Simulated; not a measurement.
# Pt on Au (Gold) (100)

Aim: for Au (Gold), prepare the clean (100) slab, then find where and how strongly Pt adsorbs.

The COD entry's cell or inner coordinates are ideal or old and differ from later refinements, so a difference from it is no clean test against experiment.

Method: DFT PBE+D3(BJ), scalar-relativistic, plane waves, PAW.

1 further run of the same task is left out (set aside as unsound or not needed).

## Step 1: The starting structure

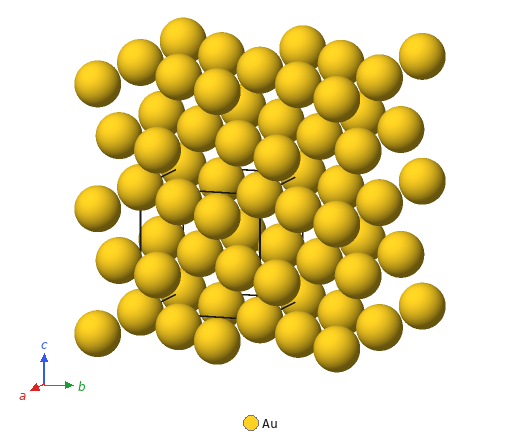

Start, viewed slightly off an axis; gold amber. 2×2×2 cells are drawn. Atoms on the faces are drawn again on the opposite ones. The cell drawn here is the conventional one.

Structure file:

```cif
data_structure
_symmetry_space_group_name_H-M 'Fm-3m'
_symmetry_Int_Tables_number 225
_cell_length_a 4.1032
_cell_length_b 4.1032
_cell_length_c 4.1032
_cell_angle_alpha 90.000
_cell_angle_beta 90.000
_cell_angle_gamma 90.000
_cell_volume 69.08
loop_
_atom_site_label
_atom_site_type_symbol
_atom_site_symmetry_multiplicity
_atom_site_Wyckoff_symbol
_atom_site_fract_x
_atom_site_fract_y
_atom_site_fract_z
_atom_site_occupancy
Au1 Au 4 a 0.00000 0.00000 0.00000 1
```

It is the result of an earlier relaxation at this level (volume 17.27 Å³/atom; gap on the mesh: none (metal)).

## Step 2: Cutting the slab

Miller indices refer to the conventional cell of the relaxed bulk, Fm-3m (No. 225): a = 4.103 Å, b = 4.103 Å, c = 4.103 Å, α = 90.00°, β = 90.00°, γ = 90.00°.

A (100) slab, 6.2 Å thick as cut, with 17 Å of vacuum; its outer planes are Au (top) and Au (bottom).

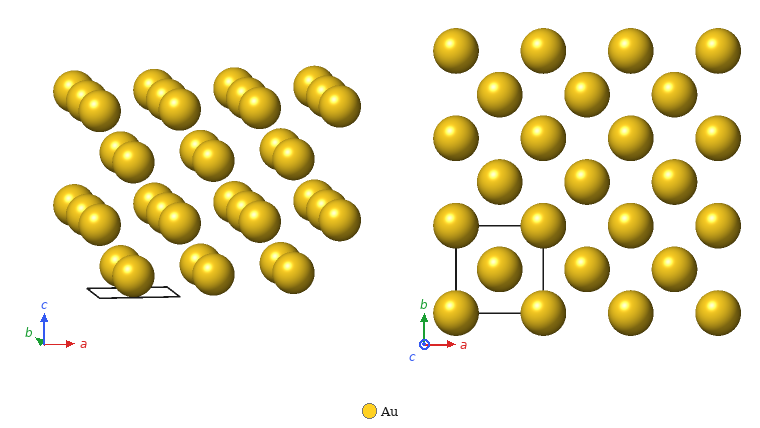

The slab as cut, seen from the side (left, normal up) and from above (right); gold amber. 3×3 surface cells are drawn (two deep in side views), with atoms on the cell's edges repeated; the outline under the slab is one cell, and the vacuum is left out.

## Step 3: Relaxing the clean slab

The input, input.yaml:

```yaml
crystal:
  lattice:
    - [2.9014064944, 0.0, 0.0]
    - [0.0, 2.9014064944, 0.0]
    - [0.0, 0.0, 23.1548126214]
  atoms:
    - { symbol: Au, position: [0.5, 0.5, 0.3670943116] }
    - { symbol: Au, position: [0.0, 0.0, 0.4556981039] }
    - { symbol: Au, position: [0.5, 0.5, 0.5443018961] }
    - { symbol: Au, position: [0.0, 0.0, 0.6329056884] }
basis:
  ecutwfc: 420
kpoints:
  mp_grid: { grid: [10, 10, 1] }
hamiltonian:
  xc: pbe
  dispersion: d3bj
scf:
  occupations: { method: gaussian, width: 0.1 }
output:
  forces: true
  eigenvalues: true
  write_density: true
  write_potential: true
  elf: true
  volumetric_format: npy
relax:
  adjacent_minimum: "off"
  f_tol: 0.03
  max_steps: 70
  constraints: [{ sites: [0, 1] }]
efield:
  axis: 3
  dipole_correction: true
```

On the command line:

```console
dft run input.yaml --threads 2 --pin off --max-ram 5120MiB --backend cpu --events-out ev --progress --plain --runs-dir out
```

The program printed, cut to the lines that bear on the results:

```text
Warning: RAYON_NUM_THREADS=2 ignored (pool sized by the plan → 2); use --threads N
[...]
Pseudopotentials: kind: paw
Pseudopotential: Au, paw, valence charge 19, recommended cutoff 420 eV (normal), Au.paw
Functional definition: PBE
[...]
Crystal: 4 atoms, lattice volume = 194.921 Å³
Basis set: ecut = 420 eV, 3769 PW (Γ), exchange–correlation on 40×40×320 points (8 copies of the dense FFT grid, shifted against one another)
Bands: 46, of which v1, the nominal top of the filled ones, is band 38 counted from 1 (37 counted from 0)
Symmetry: 8 space group operations
k-points: 21 of 100
[...]
SCF iter   1: F=—  HF=-52598.267947 eV  |F-HF|=—  |Δ(HF+E_count)|=         —  Δρ=3.08e-3  dr2=2.06e-1  ethr=1.77e-3  p=0.000 e·Å  D=5.63e-14 V/Å  ΔV_dip=-0.00 eV  dr2_dipole=1.59e-7  V_vac-E_F(+/−)=4.67/4.67 eV  ⟨swp⟩=7.9  Hψ=4222  notcnv=0  defer=6
[...]
relax step   1: F+E_penalty+E_count = -52598.25959315 eV  Δ(F+E_penalty+E_count) = +0.000e0 eV  max|allowed force component| = 4.204e-2 eV/Å  Δτ_max = 0.0000 Å  (6 SCF iters, dr2 threshold 2.25e-5 eV, accepted)
[...]
relax step   2: F+E_penalty+E_count = -52598.25928647 eV  Δ(F+E_penalty+E_count) = +3.067e-4 eV  max|allowed force component| = 6.851e-2 eV/Å  Δτ_max = 0.0276 Å  (7 SCF iters, rejected (line search))
[...]
relax step   3: F+E_penalty+E_count = -52598.25984217 eV  Δ(F+E_penalty+E_count) = -2.490e-4 eV  max|allowed force component| = 9.722e-4 eV/Å  Δτ_max = 0.0112 Å  (6 SCF iters, accepted)
WARN: The input density's exchange-correlation potential varies sharply where the density is thin. Do not read a vacuum level from v_tot or v_xc, or from such a field of the output density. On a cell that repeats whose density bears no net charge and no dipole along the vacuum's axis use [...]
SCF converged after 6 iterations
Free energy (F): -52598.259842 eV
[...]
E sigma→0 (E₀):  -52598.255553 eV
Entropy (-TS):   -0.008578 eV (-2.144 meV/atom)
Fermi energy:    3.927690 eV
Dipole field:    D = 0.000107 V/Å  (p = 0.000115 e·Å, saw-weighted, corrected)
Work function:   Φ+ = 5.0170 eV   Φ− = 5.0194 eV
Levels:          The Fermi level and band energies are counted from a zero that moves with the ramp; work functions are not
[...]
--- Forces (eV/Å), atoms counted from 1 ---
  atom   1  Au     0.00000000     0.00000000    -0.00445672
  atom   2  Au    -0.00000000     0.00000000     0.00339897
  atom   3  Au    -0.00000000     0.00000000     0.00018289
  atom   4  Au    -0.00000000     0.00000000     0.00097223
[...]
--- Band table (eV; the first three rows and the last of 21) ---
[...]
--- Relaxed structure (3 steps of the walk, 2 accepted, 0 SCFs on fresh bases) ---
  F+E_penalty+E_count = -52598.25984217 eV   max|allowed force component| = 9.722e-4 eV/Å
  atoms:
    - { symbol: Au, position: [0.5, 0.5, 0.36709431159999995] }
    - { symbol: Au, position: [0.0, 0.0, 0.4556981039] }
    - { symbol: Au, position: [0.5, 0.5, 0.5447478348801407] }
    - { symbol: Au, position: [-4.148698976049353e-36, 0.0, 0.633388963235524] }
```

Wall time 50 s (2 threads of Arm Neoverse N1, shared host); peak memory 0.46 GiB.

Step by step:

| step | energy from step 1 (eV/cell) | largest force component (eV/Å) |
| --- | --- | --- |
| 1 | 0.0000 | 0.0420 |
| 2 | 0.0003 | 0.0685 |
| 3 | -0.0002 | 0.0010 |

Step 1 is the start. Step 2 was tried and not accepted.

A dipole layer in the vacuum cancels the field that periodic copies would set up if the slab's two faces differ.

Atoms 1, 2, counted from 1, stay fixed.

From the log: work function 5.02 eV.

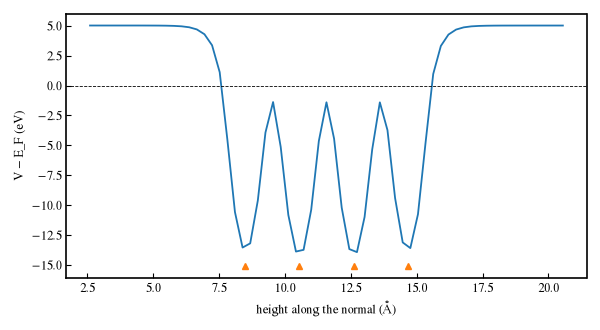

Plane-averaged electrostatic potential energy of an electron across the slab, counted from the Fermi level; triangles mark the atomic planes. The flat parts are the vacuum levels.

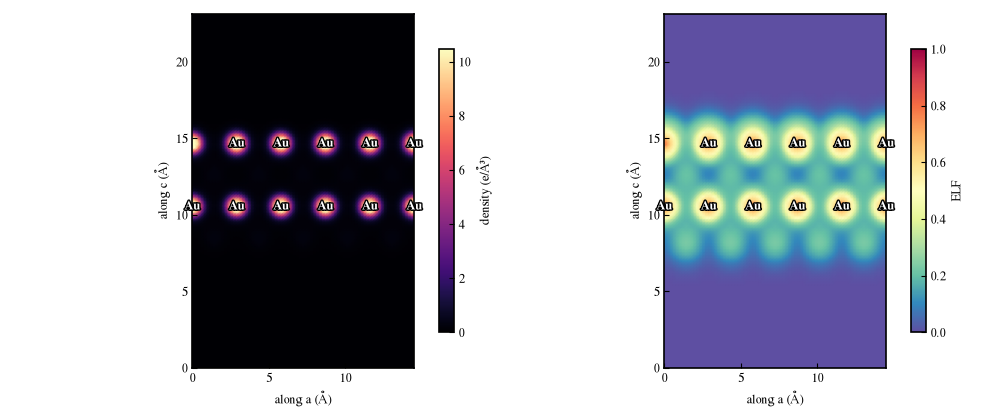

Density (left) and ELF (right) in a lattice plane of the grid's cell (edges 2.90 and 23.15 Å, at 0.000 of the third edge), which holds Au. Only atoms in the plane are labelled; the density scale stops at 10.47 e/Å³. Both are smooth fields of the valence electrons: close to the nuclei they are not physical.

## Step 4: Start: Pt, top (Au)

input.yaml, as its differences from that of step 3:

```diff
@@ -4,8 +4,9 @@
     - [0.0, 2.9014064944, 0.0]
-    - [0.0, 0.0, 23.1548126214]
+    - [0.0, 0.0, 25.1548126214]
   atoms:
-    - { symbol: Au, position: [0.5, 0.5, 0.3670943116] }
-    - { symbol: Au, position: [0.0, 0.0, 0.4556981039] }
-    - { symbol: Au, position: [0.5, 0.5, 0.5443018961] }
-    - { symbol: Au, position: [0.0, 0.0, 0.6329056884] }
+    - { symbol: Au, position: [0.5, 0.5, 0.3379075061] }
+    - { symbol: Au, position: [0.0, 0.0, 0.4194666192] }
+    - { symbol: Au, position: [0.5, 0.5, 0.5014362155] }
+    - { symbol: Au, position: [0.0, 0.0, 0.5830296962] }
+    - { symbol: Pt, position: [0.0, 0.0, 0.6911600981] }
 basis:
```

On the command line:

```console
dft run input.yaml --threads 2 --pin off --max-ram 5120MiB --backend cpu --events-out ev --progress --plain --runs-dir out
```

The program printed, cut to the lines that bear on the results:

```text
Warning: RAYON_NUM_THREADS=2 ignored (pool sized by the plan → 2); use --threads N
[...]
[... 2 set-up lines as earlier in the session ...]
Pseudopotential: Pt, paw, valence charge 18, recommended cutoff 420 eV (normal), Pt.paw
[... 1 set-up line as earlier in the session ...]
[...]
Crystal: 5 atoms, lattice volume = 211.757 Å³
Basis set: ecut = 420 eV, 4129 PW (Γ), exchange–correlation on 40×40×360 points (8 copies of the dense FFT grid, shifted against one another)
Bands: 57, of which v1, the nominal top of the filled ones, is band 47 counted from 1 (46 counted from 0)
[... 1 set-up line as earlier in the session ...]
Space group: P4mm (ITA 99), of the structure as read, at distance tolerance 6.0e-5 Å
k-points: 21 of 100
[...]
SCF iter   1: F=—  HF=-65120.704765 eV  |F-HF|=—  |Δ(HF+E_count)|=         —  Δρ=8.67e-3  dr2=2.51e0  ethr=1.77e-3  p=-0.021 e·Å  D=-1.77e-2 V/Å  ΔV_dip=0.44 eV  dr2_dipole=8.70e-1  V_vac-E_F(+/−)=5.35/4.91 eV  ⟨swp⟩=8.2  Hψ=5098  notcnv=0  defer=15
[...]
WARN: The output density's exchange-correlation potential varies sharply where the density is thin. Do not read a vacuum level from v_tot or v_xc, or from such a field of the output density. On a cell that repeats whose density bears no net charge and no dipole along the vacuum's axis use [...]
Entropy (-TS):   -0.016357 eV (-3.271 meV/atom)
Fermi energy:    5.025829 eV
Dipole field:    D = -0.012526 V/Å  (p = -0.014658 e·Å, saw-weighted, corrected)
Work function:   Φ+ = 5.3638 eV   Φ− = 5.0487 eV
Levels:          The Fermi level and band energies are counted from a zero that moves with the ramp; work functions are not
[...]
--- Forces (eV/Å), atoms counted from 1 ---
  atom   1  Au     0.00000000     0.00000000    -0.03948123
  atom   2  Au    -0.00000000     0.00000000     0.04344628
  atom   3  Au    -0.00000000     0.00000000    -0.02181403
  atom   4  Au     0.00000000     0.00000000     0.00925565
  atom   5  Pt     0.00000000     0.00000000     0.00859215
[...]
--- Band table (eV; the first three rows and the last of 21) ---
[...]
--- Relaxed structure (5 steps of the walk, 4 accepted, 0 SCFs on fresh bases) ---
  F+E_penalty+E_count = -65120.68282850 eV   max|allowed force component| = 2.181e-2 eV/Å
  atoms:
    - { symbol: Au, position: [0.5, 0.5, 0.3379075061] }
    - { symbol: Au, position: [0.0, 0.0, 0.41946661920000006] }
    - { symbol: Au, position: [0.5, 0.5, 0.501781776808795] }
    - { symbol: Au, position: [6.223048464074029e-36, 0.0, 0.583541992395513] }
    - { symbol: Pt, position: [1.0371747440123383e-36, 0.0, 0.6869183377666889] }
```

It took 2.1 min on 2 threads of Arm Neoverse N1, shared host; peak memory 0.55 GiB.

Relaxation path:

| step | E - E(step 1) (eV/cell) | largest force component (eV/Å) |
| --- | --- | --- |
| 1 | 0.0000 | 0.7026 |
| 2 | 0.0443 | 1.5008 |
| 3 | -0.0440 | 0.1651 |
| 4 | -0.0452 | 0.0218 |
| 5 | -0.0452 | 0.0218 |

Step 1 is the start. Step 2 was tried and not accepted.

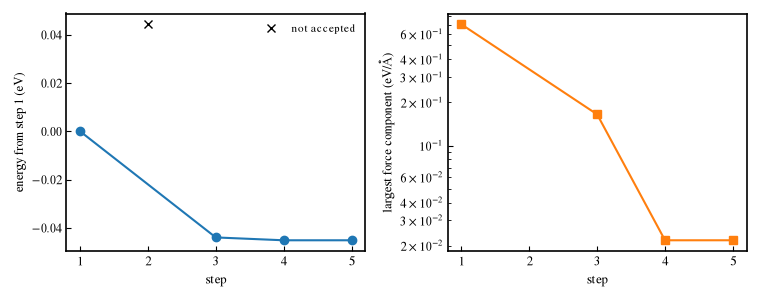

Energy and largest force along the relaxation.

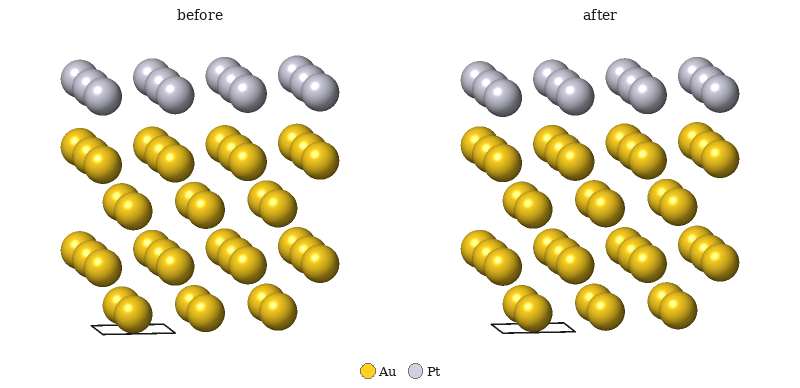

The structure before (left) and after (right) the relaxation, drawn at the same scale.

From the log: work function 5.36 eV (top face), 5.05 eV (bottom face); dipole along +c -0.015 e·Å per cell.

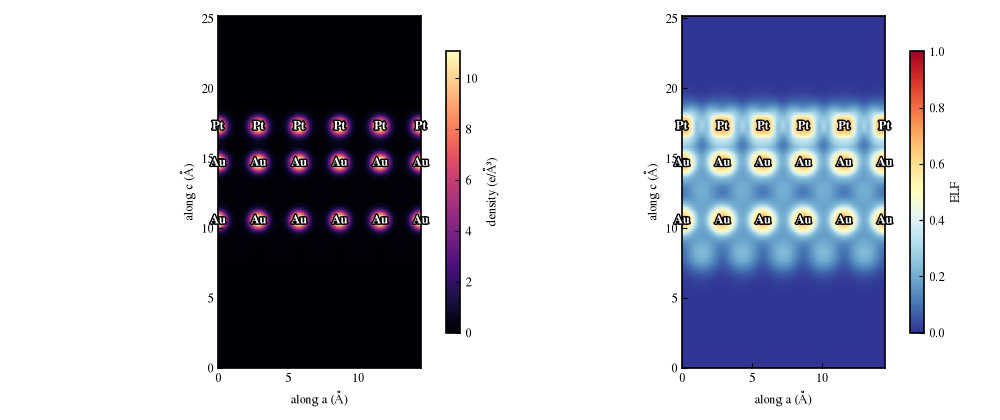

Density (left) and ELF (right) in a lattice plane of the grid's cell (edges 2.90 and 25.15 Å, at 0.000 of the third edge), which holds Au and Pt. Only atoms in the plane are labelled; the density scale stops at 11.05 e/Å³. Both are smooth fields of the valence electrons: close to the nuclei they are not physical.

[end of part 1 of 2]
